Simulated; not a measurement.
## Run report: CH₆O₄Ti, molecular dynamics (part 1 of 2)

The run: molecular dynamics of CH₆O₄Ti. Method and program: RKS PBE/6-31G*.

The geometry comes from this level: PBE0-D4/def2-TZVP.

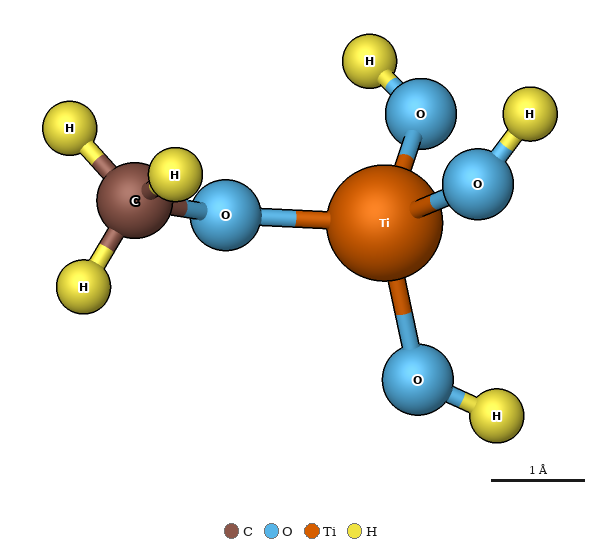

Figure 1. The starting structure (ball-and-stick view, seen at a tilt). Sticks mark near contacts. Bond lengths as drawn: C–H 1.09 to 1.10 Å, C–O 1.39 Å, H–O 0.96 Å and O–Ti 1.77 to 1.81 Å.

**Key numbers**

| quantity | value |
| --- | --- |
| outcome | finished |
| mean temperature over the second half | 166 K |
| trajectory | 50 steps, 25 fs |
| ensemble | nvt_langevin |
| temperature in the input | 300 K |
| time step | 0.5 fs |
| potential energy (last step) | −32425.7545 eV |
| SCF solution under orbital rotations (last step) | stable |
| largest force (length of the vector) (last step) | 1.268 eV/Å |
| dipole moment (last step) | 2.27 D |
| hardware | 4 threads of Arm Neoverse V2, 23 GiB of memory available, shared host |
| wall time | 98 s (CPU time 6.1 min) |
| peak memory | 0.65 GiB |

**Remarks**

So short a trajectory is not equilibrated. The logged temperature at the start can lie below the typed one, since it is counted over all degrees of freedom. The temperature stays far from the 300 K of the thermostat over the second half: the run isn't equilibrated.

**Input**
```yaml
crystal:
  periodic: [false, false, false]
  atoms:
    - {symbol: C, position_ang: [-0.179286, -1.428325, 1.635235]}
    - {symbol: O, position_ang: [0.098823, -0.903188, 0.376086]}
    - {symbol: Ti, position_ang: [0.218297, 0.510760, -0.686974]}
    - {symbol: O, position_ang: [1.965403, 0.745722, -1.104661]}
    - {symbol: O, position_ang: [-0.777358, 0.274745, -2.173198]}
    - {symbol: O, position_ang: [-0.407232, 1.977487, 0.158854]}
    - {symbol: H, position_ang: [0.736688, -1.823160, 2.086095]}
    - {symbol: H, position_ang: [-0.902682, -2.245536, 1.547704]}
    - {symbol: H, position_ang: [-0.594868, -0.662138, 2.298481]}
    - {symbol: H, position_ang: [2.367315, 1.481438, -1.568316]}
    - {symbol: H, position_ang: [-1.261806, -0.482848, -2.500805]}
    - {symbol: H, position_ang: [-1.186394, 2.499844, -0.034498]}
basis:
  gaussian: {orbitals: "6-31G*"}
hamiltonian: {xc: {name: PBE}}
md: {timestep: 0.5 fs, n_steps: 50, ensemble: nvt_langevin, temperature: 300, initial_velocities: maxwell_boltzmann, friction: 0.01, seed: 199}
```

Launch command:
```bash
dft run in.yaml --threads 4 --pin off --events-out ev --progress --plain --max-ram 11315MiB
```

**Output**
```
Functional definition: PBE
  name "PBE"
  cite "Perdew, Burke & Ernzerhof, Phys. Rev. Lett. 77, 3865 (1996) doi:10.1103/PhysRevLett.77.3865"
  parent pbe
  parameter kappa = 0.804
  parameter beta = 0.06672455060314922
  exchange = pbe_x(kappa = kappa, mu = beta*pi^2/3)
  correlation = pbe_c(beta = beta)
1389 factors; their error is unknown
mean field evaluation 1: about -32401.3284 eV, gradient 1.2e2 eV
mean field evaluation 2: about -31878.5314 eV, gradient 5.2e2 eV
mean field evaluation 4: about -32408.9517 eV, gradient 1.0e2 eV
mean field evaluation 8: about -32425.9822 eV, gradient 1.8e0 eV
mean field evaluation 16: about -32425.9205 eV, gradient 1.8e-2 eV
mean field -32425.92048205 eV, -1191.6305986372 hartree, gradient 5.4e-5 eV, S^2 0.000000; 0 other end points of the search recorded, 0 dependent functions left out
the calculation of the forces begins
reference -32425.92056787 eV, -1191.6306017909 hartree; 33, 33 occupied and 90, 90 virtual orbitals, 1389 factors
md step     0: t =     0.00 fs  T =   275.0 K  F+E_penalty+E_count = -32425.92048205 eV  E_kin = 0.426558 eV  (33 SCF iters)
these checks for a lower state are left out or cut short: starts, cluster_reference, orbital_swaps, neighbouring_geometries, increment
1389 factors; their error is unknown
mean field -32425.92727699 eV, -1191.6308483466 hartree, gradient 1.9e-5 eV, S^2 0.000000; 0 other end points of the search recorded, 0 dependent functions left out
the calculation of the forces begins
reference -32425.92736278 eV, -1191.6308514990 hartree; 33, 33 occupied and 90, 90 virtual orbitals, 1389 factors
md step     1: t =     0.50 fs  T =   288.6 K  F+E_penalty+E_count = -32425.92727699 eV  E_kin = 0.447619 eV  (34 SCF iters)
[... from here on the SCF iterations and repeated set-up lines of each step are left out, up to the last step ...]
md step     2: t =     1.00 fs  T =   288.0 K  F+E_penalty+E_count = -32425.93065156 eV  E_kin = 0.446679 eV  (33 SCF iters)
md step     3: t =     1.50 fs  T =   265.3 K  F+E_penalty+E_count = -32425.92535305 eV  E_kin = 0.411553 eV  (32 SCF iters)
md step     4: t =     2.00 fs  T =   245.3 K  F+E_penalty+E_count = -32425.91023019 eV  E_kin = 0.380541 eV  (32 SCF iters)
md step     5: t =     2.50 fs  T =   241.9 K  F+E_penalty+E_count = -32425.88718934 eV  E_kin = 0.375259 eV  (33 SCF iters)
md step     6: t =     3.00 fs  T =   217.9 K  F+E_penalty+E_count = -32425.85918835 eV  E_kin = 0.337964 eV  (33 SCF iters)
md step     7: t =     3.50 fs  T =   200.2 K  F+E_penalty+E_count = -32425.83385882 eV  E_kin = 0.310482 eV  (33 SCF iters)
md step     8: t =     4.00 fs  T =   205.0 K  F+E_penalty+E_count = -32425.81805347 eV  E_kin = 0.318014 eV  (32 SCF iters)
md step     9: t =     4.50 fs  T =   201.3 K  F+E_penalty+E_count = -32425.81250304 eV  E_kin = 0.312223 eV  (32 SCF iters)
md step    10: t =     5.00 fs  T =   209.1 K  F+E_penalty+E_count = -32425.81442507 eV  E_kin = 0.324278 eV  (32 SCF iters)
md step    11: t =     5.50 fs  T =   215.1 K  F+E_penalty+E_count = -32425.82120732 eV  E_kin = 0.333668 eV  (33 SCF iters)
md step    12: t =     6.00 fs  T =   225.2 K  F+E_penalty+E_count = -32425.82831112 eV  E_kin = 0.349333 eV  (32 SCF iters)
md step    13: t =     6.50 fs  T =   231.9 K  F+E_penalty+E_count = -32425.83353900 eV  E_kin = 0.359632 eV  (33 SCF iters)
md step    14: t =     7.00 fs  T =   213.8 K  F+E_penalty+E_count = -32425.83287663 eV  E_kin = 0.331664 eV  (33 SCF iters)
md step    15: t =     7.50 fs  T =   215.1 K  F+E_penalty+E_count = -32425.82489479 eV  E_kin = 0.333571 eV  (33 SCF iters)
md step    16: t =     8.00 fs  T =   198.5 K  F+E_penalty+E_count = -32425.81207642 eV  E_kin = 0.307854 eV  (33 SCF iters)
md step    17: t =     8.50 fs  T =   195.0 K  F+E_penalty+E_count = -32425.79976677 eV  E_kin = 0.302456 eV  (32 SCF iters)
md step    18: t =     9.00 fs  T =   192.9 K  F+E_penalty+E_count = -32425.79515922 eV  E_kin = 0.299247 eV  (33 SCF iters)
md step    19: t =     9.50 fs  T =   200.8 K  F+E_penalty+E_count = -32425.79987900 eV  E_kin = 0.311454 eV  (34 SCF iters)
md step    20: t =    10.00 fs  T =   213.2 K  F+E_penalty+E_count = -32425.81202739 eV  E_kin = 0.330639 eV  (33 SCF iters)
md step    21: t =    10.50 fs  T =   203.9 K  F+E_penalty+E_count = -32425.82645191 eV  E_kin = 0.316258 eV  (33 SCF iters)
md step    22: t =    11.00 fs  T =   210.3 K  F+E_penalty+E_count = -32425.83550496 eV  E_kin = 0.326232 eV  (34 SCF iters)
md step    23: t =    11.50 fs  T =   204.6 K  F+E_penalty+E_count = -32425.83563711 eV  E_kin = 0.317282 eV  (34 SCF iters)
md step    24: t =    12.00 fs  T =   199.2 K  F+E_penalty+E_count = -32425.82482133 eV  E_kin = 0.308951 eV  (33 SCF iters)
md step    25: t =    12.50 fs  T =   192.5 K  F+E_penalty+E_count = -32425.80437468 eV  E_kin = 0.298563 eV  (33 SCF iters)
md step    26: t =    13.00 fs  T =   185.2 K  F+E_penalty+E_count = -32425.77937901 eV  E_kin = 0.287191 eV  (33 SCF iters)
md step    27: t =    13.50 fs  T =   170.9 K  F+E_penalty+E_count = -32425.75699468 eV  E_kin = 0.265058 eV  (33 SCF iters)
md step    28: t =    14.00 fs  T =   158.6 K  F+E_penalty+E_count = -32425.74136457 eV  E_kin = 0.246066 eV  (34 SCF iters)
md step    29: t =    14.50 fs  T =   158.5 K  F+E_penalty+E_count = -32425.73509235 eV  E_kin = 0.245912 eV  (34 SCF iters)
md step    30: t =    15.00 fs  T =   174.1 K  F+E_penalty+E_count = -32425.73611938 eV  E_kin = 0.270115 eV  (33 SCF iters)
md step    31: t =    15.50 fs  T =   174.9 K  F+E_penalty+E_count = -32425.73867243 eV  E_kin = 0.271312 eV  (34 SCF iters)
md step    32: t =    16.00 fs  T =   176.3 K  F+E_penalty+E_count = -32425.73818540 eV  E_kin = 0.273391 eV  (34 SCF iters)
md step    33: t =    16.50 fs  T =   172.0 K  F+E_penalty+E_count = -32425.73116210 eV  E_kin = 0.266758 eV  (33 SCF iters)
md step    34: t =    17.00 fs  T =   146.9 K  F+E_penalty+E_count = -32425.71977857 eV  E_kin = 0.227917 eV  (33 SCF iters)
md step    35: t =    17.50 fs  T =   146.8 K  F+E_penalty+E_count = -32425.70809576 eV  E_kin = 0.227657 eV  (34 SCF iters)
md step    36: t =    18.00 fs  T =   135.6 K  F+E_penalty+E_count = -32425.69939591 eV  E_kin = 0.210329 eV  (34 SCF iters)
md step    37: t =    18.50 fs  T =   146.2 K  F+E_penalty+E_count = -32425.69914349 eV  E_kin = 0.226776 eV  (34 SCF iters)
md step    38: t =    19.00 fs  T =   151.5 K  F+E_penalty+E_count = -32425.70715645 eV  E_kin = 0.235041 eV  (34 SCF iters)
md step    39: t =    19.50 fs  T =   157.6 K  F+E_penalty+E_count = -32425.71878062 eV  E_kin = 0.244507 eV  (34 SCF iters)
md step    40: t =    20.00 fs  T =   166.0 K  F+E_penalty+E_count = -32425.73008533 eV  E_kin = 0.257562 eV  (34 SCF iters)
md step    41: t =    20.50 fs  T =   161.4 K  F+E_penalty+E_count = -32425.73546202 eV  E_kin = 0.250394 eV  (34 SCF iters)
md step    42: t =    21.00 fs  T =   160.0 K  F+E_penalty+E_count = -32425.73149582 eV  E_kin = 0.248156 eV  (33 SCF iters)
md step    43: t =    21.50 fs  T =   157.9 K  F+E_penalty+E_count = -32425.72184937 eV  E_kin = 0.244951 eV  (33 SCF iters)
md step    44: t =    22.00 fs  T =   151.3 K  F+E_penalty+E_count = -32425.71437177 eV  E_kin = 0.234721 eV  (34 SCF iters)
md step    45: t =    22.50 fs  T =   154.6 K  F+E_penalty+E_count = -32425.71318434 eV  E_kin = 0.239865 eV  (33 SCF iters)
md step    46: t =    23.00 fs  T =   170.8 K  F+E_penalty+E_count = -32425.71930545 eV  E_kin = 0.264879 eV  (34 SCF iters)
md step    47: t =    23.50 fs  T =   181.7 K  F+E_penalty+E_count = -32425.73121944 eV  E_kin = 0.281883 eV  (34 SCF iters)
md step    48: t =    24.00 fs  T =   185.8 K  F+E_penalty+E_count = -32425.74603332 eV  E_kin = 0.288199 eV  (35 SCF iters)
md step    49: t =    24.50 fs  T =   196.6 K  F+E_penalty+E_count = -32425.75607552 eV  E_kin = 0.304887 eV  (34 SCF iters)
these checks for a lower state are left out or cut short: starts, cluster_reference, orbital_swaps, neighbouring_geometries, increment
1389 factors; their error is unknown
mean field evaluation 416: about -32425.7544 eV, gradient 5.6e-4 eV
mean field -32425.75441502 eV, -1191.6244957861 hartree, gradient 2.5e-5 eV, S^2 0.000000; 0 other end points of the search recorded, 0 dependent functions left out
the calculation of the forces begins
reference -32425.75450040 eV, -1191.6244989241 hartree; 33, 33 occupied and 90, 90 virtual orbitals, 1389 factors
1389 factors; their error is unknown
mean field -32425.75441502 eV, -1191.6244957861 hartree, gradient 2.5e-5 eV, S^2 0.000000; 1 other end points of the search recorded, 0 dependent functions left out
the calculation of the forces begins
reference -32425.75450040 eV, -1191.6244989241 hartree; 33, 33 occupied and 90, 90 virtual orbitals, 1389 factors
md step    50: t =    25.00 fs  T =   187.3 K  F+E_penalty+E_count = -32425.75441502 eV  E_kin = 0.290500 eV  (35 SCF iters)
```

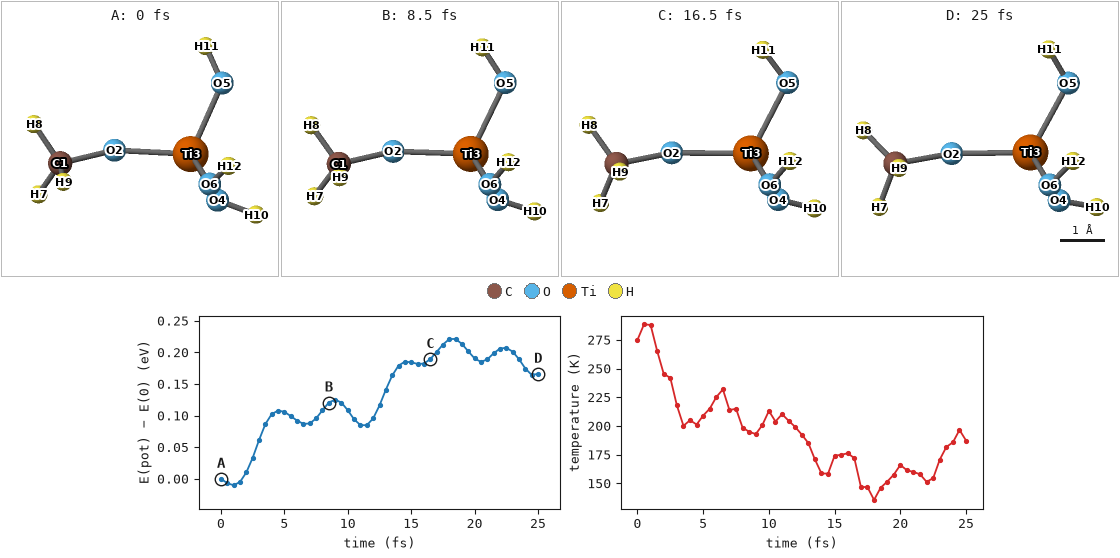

Figure 2. Frames of the molecular dynamics (ball-and-stick, seen at a tilt) above the curves, on which the letters mark them. The trajectory kept here has 51 frames over 25 fs. The temperature starts at 275 K, ranges from 136 to 289 K and averages 166 K over the second half. The potential energy ends 0.166 eV above its first value. After an unweighted best fit of the last frame on the first, the root-mean-square displacement is 0.29 Å, and H11 has moved furthest (0.53 Å).

```
Total energy: -32425.75450040 eV, -1191.6244989241 hartree
Atom 0 at    -0.171159    -1.471762     1.772725 Å, force     0.943617     0.845121    -0.056969 eV/Å
Atom 1 at     0.183708    -0.932438     0.484734 Å, force    -0.550311    -0.123149     0.066254 eV/Å
Atom 2 at     0.223148     0.453768    -0.710345 Å, force     0.367971     0.210388     0.807639 eV/Å
Atom 3 at     1.954401     0.762703    -1.125944 Å, force     0.140939    -0.205985    -0.061641 eV/Å
Atom 4 at    -0.778773     0.341487    -2.241989 Å, force    -0.047413    -0.135056     0.465908 eV/Å
Atom 5 at    -0.367006     1.974561     0.157141 Å, force     0.180914    -0.595986    -0.141512 eV/Å
Atom 6 at     0.757258    -1.493426     2.419899 Å, force    -0.538843    -0.080316    -0.458261 eV/Å
Atom 7 at    -0.558996    -2.516799     1.708267 Å, force    -0.035223     0.475443    -0.189229 eV/Å
Atom 8 at    -0.884445    -0.780280     2.287684 Å, force     0.017486    -0.458366    -0.246850 eV/Å
Atom 9 at     2.435258     1.240335    -1.829762 Å, force    -0.273495    -0.013574     0.089024 eV/Å
Atom 10 at    -1.630103    -0.137211    -2.195997 Å, force    -0.006892    -0.086130    -0.176313 eV/Å
Atom 11 at    -1.123534     2.427496    -0.252057 Å, force    -0.198748     0.167611    -0.098049 eV/Å
Dipole moment:    -0.458616    -0.094323    -0.068123 e Å
```

**Trajectory as extended XYZ (Å, eV, eV/Å), 17 of the 51 frames kept, from step=0 to step=50**
```
12
Properties=species:S:1:pos:R:3:forces:R:3 step=0 time_fs=0.0 energy=-32425.92048 temperature=275.0
C    -0.1793   -1.4283    1.6352   -0.0070   0.0215   0.0319
O     0.0988   -0.9032    0.3761    0.1066  -0.1505  -0.2736
Ti    0.2183    0.5108   -0.6870   -0.1017   0.1399  -0.1048
O     1.9654    0.7457   -1.1047   -0.0130  -0.6986   0.3867
O    -0.7774    0.2747   -2.1732    0.2866   0.7286   0.0285
O    -0.4072    1.9775    0.1589    0.6548  -0.2225   0.3635
H     0.7367   -1.8232    2.0861    0.3191  -0.1626   0.1908
H    -0.9027   -2.2455    1.5477   -0.2602  -0.3093   0.0021
H    -0.5949   -0.6621    2.2985   -0.1589   0.2740   0.2610
H     2.3673    1.4814   -1.5683    0.2745   0.6806  -0.4223
H    -1.2618   -0.4828   -2.5008   -0.4001  -0.7147  -0.2349
H    -1.1864    2.4998   -0.0345   -0.7007   0.4136  -0.2290
12
Properties=species:S:1:pos:R:3:forces:R:3 step=3 time_fs=1.5 energy=-32425.92535 temperature=265.3
C    -0.1758   -1.4258    1.6391    0.1231  -0.3436   0.9481
O     0.1054   -0.9046    0.3832    0.1560  -0.2198  -0.0662
Ti    0.2176    0.5086   -0.6884   -0.0954   0.0267  -0.1325
O     1.9558    0.7492   -1.1035    0.2980  -0.3592   0.1549
O    -0.7760    0.2811   -2.1793   -0.0483   0.1904  -0.1775
O    -0.4012    1.9735    0.1532    0.1289   0.2041   0.3226
H     0.7348   -1.8349    2.1566   -0.1826   0.2624  -0.4240
H    -0.8777   -2.2783    1.5534   -0.1188   0.0843  -0.0173
H    -0.6106   -0.6633    2.3283   -0.0127  -0.1107  -0.2527
H     2.3896    1.4645   -1.5859    0.0887   0.3485  -0.2229
H    -1.2993   -0.4829   -2.4672   -0.0830  -0.2037  -0.0191
H    -1.1938    2.4892   -0.0557   -0.2539   0.1206  -0.1133
```
